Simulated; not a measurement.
# Optical spectrum of MnSe (model structure), level by level, part 2 of 2

How far do the settings move the optical read-outs of MnSe (model structure)? The cell was made here by substitution or stacking, whether or not such a phase is known.

DFT, PBE, plane-wave PAW, default files, scalar-relativistic, independent-particle optical response without local fields.

So far. Step 4 (Functional PBEsol): The strongest peak goes from 7.07 to 7.04 eV, at about the same cost. Step 5 (Spin-orbit coupling): The strongest peak stays at 7.07 eV, at 4.6 times the base run's time.

In doubt: warnings of the run leave room for a lower electronic state (steps 3, 4, 7, 8), so energies may not be the lowest and differences between runs may mislead.

## (7) Coarser mesh, 8×8×1 (continued)

The absorbance of the free sheet has structure finer than the step of the table below, so its rows give means over 1 eV, whole bins alone (the curve runs from 0.3 to 15 eV). Peaks (eV: height): base run 4.0: 8.53, 5.3: 11.9, 7.0: 15.5, 9.8: 7.50; coarser mesh, 8×8×1 4.0: 8.53, 5.3: 11.9, 7.0: 15.5, 9.8: 7.50.

The runs together. Table of absorbance of the free sheet by photon energy; means over each step:

```tsv
photon energy (eV)	base run (%)	coarser mesh, 8×8×1 (%)
1	0.228	0.228
2	0.826	0.826
3	3.54	3.54
4	7.18	7.18
5	8.71	8.71
6	8.42	8.42
7	12.0	12.0
8	9.98	9.98
9	7.07	7.07
10	6.25	6.25
11	4.04	4.04
12	2.93	2.93
13	2.91	2.91
14	3.36	3.36
```

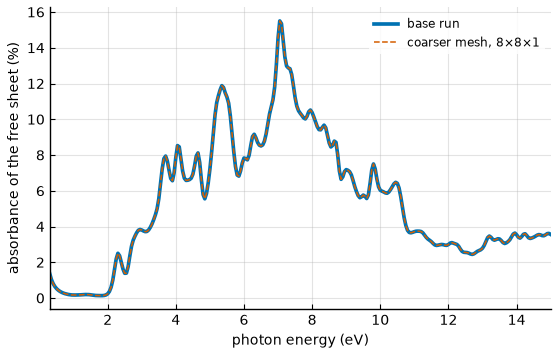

Absorbance of the free sheet against photon energy.

The strongest peak stays at 7.07 eV, in 46 % of the base run's time.

## (8) Line width, 0.03 eV

The broadening is typed; it stands in for lifetimes and for the finite mesh, and it sets peak heights.

Contents of input.yaml:

```yaml
crystal:
  lattice:
    - [4.3576825264, 0.0, 0.0]
    - [0.0, 4.3576825264, 0.0]
    - [0.0, 0.0, 17.74]
  atoms:
    - { symbol: Se, position: [0.0, 0.0, 0.4226826029] }
    - { symbol: Se, position: [0.5, 0.5, 0.5773173971] }
    - { symbol: Mn, position: [0.0, 0.5, 0.5], spin: 4.0 }
    - { symbol: Mn, position: [0.5, 0.0, 0.5], spin: 4.0 }
magnetization:
  spin_polarized: true
kpoints:
  mp_grid: { grid: [8, 8, 1] }
scf:
  occupations: { method: fermi_dirac, width: 0.05 }
hamiltonian:
  xc: pbe
  pseudopotentials: { kind: paw }
output:
  optics:
    e_range: [0, 15]
    de: 0.05
    sigma: 0.03
    drude_damping: 0.1
    nscf_kmesh: { grid: [14, 14, 1] }
    bands: { spectra_wanted_up_to: 15 }
```

Launch:

```
> dft run input.yaml --threads 4 --pin off --max-ram 8192MiB --backend cpu --events-out ev --progress --plain --runs-dir out
```

Numbers of over 12 decimals in the logs are rounded to 6 here.

Log:

```text
[...]
Crystal: 4 atoms, lattice volume = 336.872 Å³
Basis set: ecut = 420 eV, 6619 PW (Γ)
Bands: 42, of which v1, the nominal top of the filled ones, is band 31 counted from 1 (30 counted from 0)
[...]
k-points: 15 of 64
[...]
SCF 1 converged in 13 iterations: F = -18736.683731 eV  dr2 = 1.36e-12
[...]
SCF converged after 13 iterations
Magnetization: 9.3791 μB (35.6896 up, 26.3104 down)
[...]
Free energy (F): -18736.683731 eV
[...]
Fermi energy:    -1.200336 eV
[...]
(head of the table of spectra)
# intraband_term = drude
# n_periodic_directions = 2
[...]
# eps1_interband_at_0_completed(xx yy zz) = 25.119313 25.119313 2.327406
# k_sum = mesh_cells
# eps2_relative_error = 0.0005
# drude_weight_relative_error = 0.0026
# eps1_interband_at_0_relative_error = 0.0283
# f_sum_interband_n_eff(xx yy zz) = 22.896690 22.896690 23.232843
# f_sum_interband_n_eff_momentum_only(xx yy zz) = 17.735537 17.735537 17.776491
# fermi_ev = -1.191961
# fermi_mp_grid = 14 14 1
# fermi_mp_shift = 0 0 0
# occupation_method = fermi_dirac
# smearing_width_ev = 5e-2
# drude_damping_ev = 1e-1
[...]
# drude_plasma_energy_ev(xx yy zz) = 1.227786 1.227786 0.000000
# f_sum_intraband_n_eff(xx yy zz) = 0.368295 0.368295 0.000000
# f_sum_n_eff(xx yy zz) = 23.264985 23.264985 23.232843 of n_electrons = 62.000000
```

Wall time 2.7 min (4 threads of Intel Xeon 6975P-C (Granite Rapids), shared host); peak memory 2.9 GiB; 7.6 min of CPU time.

Numbers from this step:

| Item | Value |
| --- | --- |
| strongest absorbance peak | 7.055 eV |
| peak absorbance | 17.75 % |
| bands summed | 105 |
| spectra valid up to | 20.92 eV |
| electrons in the f-sum | 23.26 |

The absorbance of the free sheet has structure finer than the step of the table below, so its rows give means over 0.5 eV, whole bins alone (the curve runs from 0.3 to 15 eV). Peaks (eV: height): base run 4.05: 8.53, 5.35: 11.9, 7.05: 15.5, 9.80: 7.50; line width, 0.03 eV 2.30: 3.92, 3.70: 8.44, 4.05: 9.93, 4.65: 9.64, 5.35: 12.9, 7.05: 17.7, 9.80: 8.95.

The runs together. Absorbance of the free sheet against photon energy; means over each step:

```tsv
photon energy (eV)	base run (%)	line width, 0.03 eV (%)
1.0	0.182	0.182
1.5	0.170	0.172
2.0	0.553	0.486
2.5	2.10	2.15
3.0	3.71	3.72
3.5	5.89	5.96
4.0	7.44	7.37
4.5	7.11	7.20
5.0	7.84	7.71
5.5	10.6	10.6
6.0	7.64	7.53
6.5	8.98	8.97
7.0	13.2	13.2
7.5	11.5	11.5
8.0	10.0	10.00
8.5	8.97	9.09
9.0	6.96	6.85
9.5	5.88	5.77
10.0	6.38	6.45
10.5	5.80	5.83
11.0	3.73	3.71
11.5	3.18	3.16
12.0	3.01	3.02
12.5	2.60	2.59
13.0	2.92	2.95
13.5	3.21	3.19
14.0	3.46	3.47
14.5	3.45	3.45
```

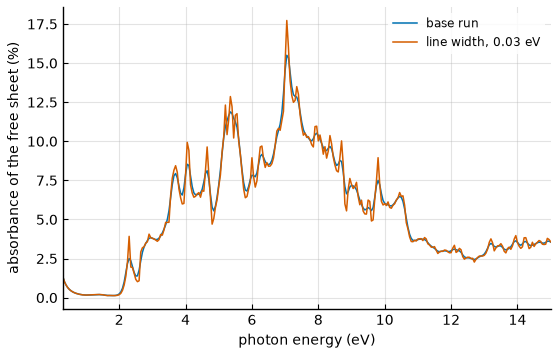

Absorbance of the free sheet, plotted against photon energy.

The strongest peak hardly moves (7.068 to 7.055 eV), at 1.6 times the base run's time.

## (9) The ladder

Missteps, static runs and runs along another axis are left out of this table.

Times are for 4 threads of Intel Xeon 6975P-C (Granite Rapids), shared host. Results by setting:

```tsv
no.	run	strongest absorbance peak (eV)	time	memory (GiB)
1	spectrum	7.068	1.7 min	2.8
2	functional PBEsol	7.041	97 s	2.8
3	spin-orbit coupling	7.073	7.8 min	5.7
4	coarser mesh, 8×8×1	7.068	47 s	1.9
5	line width, 0.03 eV	7.055	2.7 min	2.9
```

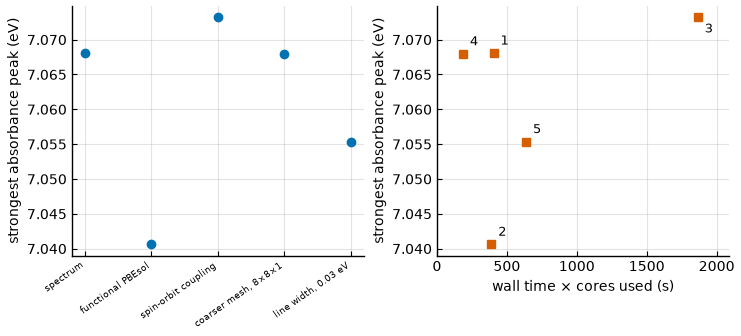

The series as plots; the last panel sets the first result against cost, with the runs numbered as in the table.

## (10) What came out

- strongest absorbance peak: 7.07 eV
- peak absorbance: 15.6 %

**Reading.** In the base run the highest peak of the absorbance, the carriers’ rise at the lowest energies apart, is 15.6 % of normally incident light, at 7.07 eV (E ∥ x, up to 15 eV). The carriers' damping of 0.1 eV is typed, not computed; it shapes the response at the lowest energies. The magnetic state comes from one start and need not be the lowest. In the base run the cell is 17.7 Å high, and the in-plane polarisability is (ε − 1) times that height over 4π; a run in another cell uses its own height. The Fermi-Dirac width of 0.05 eV acts as an electron temperature of 580 K in the carriers' term.

[Logs are printed without paths, hosts, clocks, repeated set-up lines and the standing remarks that a program may print on its own settings, such as how far it seeks lower states.]

[Hosts, paths, dates, database ids (printed as entryN), source tags and the programs' standing remarks are cut or masked in the printed files.]
